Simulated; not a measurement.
System: GdSn2Os2, space group I4/mmm.

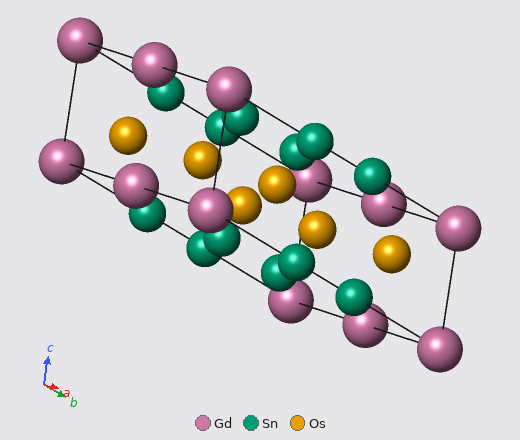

The structure (gadolinium pink, tin teal, osmium orange). Some periodic images of atoms are drawn too.

```
Gd Sn Os
1.0
    -4.36963    4.36963   10.76357
     0.00000    0.00000   10.76357
     0.00000    4.36963    0.00000
Gd Sn Os
2 4 4
Direct
  0.00000 0.00000 0.00000
  0.50000 0.00000 0.00000
  0.00000 0.37450 0.00000
  0.50000 0.37450 0.00000
  0.00000 0.62550 0.00000
  0.50000 0.62550 0.00000
  0.50000 0.75000 0.50000
  0.00000 0.75000 0.50000
  0.00000 0.25000 0.50000
  0.50000 0.25000 0.50000
```

Level of theory: LDA with U = 7.8 eV on Gd f; plane-wave spin-polarised DFT, collinear, default PAW files, self-consistent single point. Run with cutoff 420 eV, 6×12×12 k-mesh, Fermi-Dirac occupations, smearing width 0.05 eV, search for lower states off, initial order antiferro q=(1/2,1/2,1/2) +-, supercell matrix ([2, 0, 0], [1, 1, 0], [1, 0, 1]), start orbitals atoms, starting moments 7 -7 0 0 0 0 0 0 0 0 μB. Functional: LDA with U = 7.8 eV on Gd f. The program's own search for lower states was off in the run that this rests on. The 4f shell is half filled, so it carries no orbital moment to first order.

**Question.** What does the calculation give for the site moment?

By Hund's rule a half-filled 4f shell holds seven parallel spins, so Gd carries about 7 μB. Opposed moments of equal size cancel, so the cell has no net moment. Symmetry leaves 3 kinds of site among the 10 atoms, and equivalent atoms carry values of equal size. Of the site moment by atom, the largest in size is 7.11 μB, on Gd1.

Site moment by atom:

```tsv
atom	site moment (μB)
Gd1	7.11
Gd2	-7.11
Sn3	0.01
Sn4	-0.01
Sn5	0.01
Sn6	-0.01
Os7	0.00
Os8	0.00
Os9	0.00
Os10	0.00
```

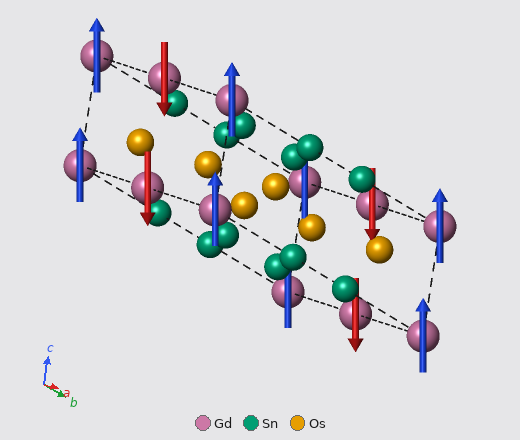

Site moment as arrows, the longest 7.11 μB. Up and down stand for the sign. Arrows give size and sign along the axis of quantisation, drawn up and down the page. The two directions have two colours.

The run (SCF, LDA+U, spin-polarised, GdSn2Os2, 10 atoms, k-mesh 6×12×12, cutoff 420 eV) took 2.6 min on 2 threads of Arm Neoverse V1, shared host.

[Logs and program files are shortened in this print: banners, set-up blocks, solver, clock and traceback lines can be left out without a mark of their own.]

[Logs are printed without paths, hosts, clocks, repeated set-up lines and the standing remarks that a program may print on its own settings, such as how far it seeks lower states.]

[Hosts, paths, dates, database ids (printed as entryN), source tags and the programs' standing remarks are cut or masked in the printed files.]

[Where a cell is said to come from a database of computed structures, the database is the Materials Project.]
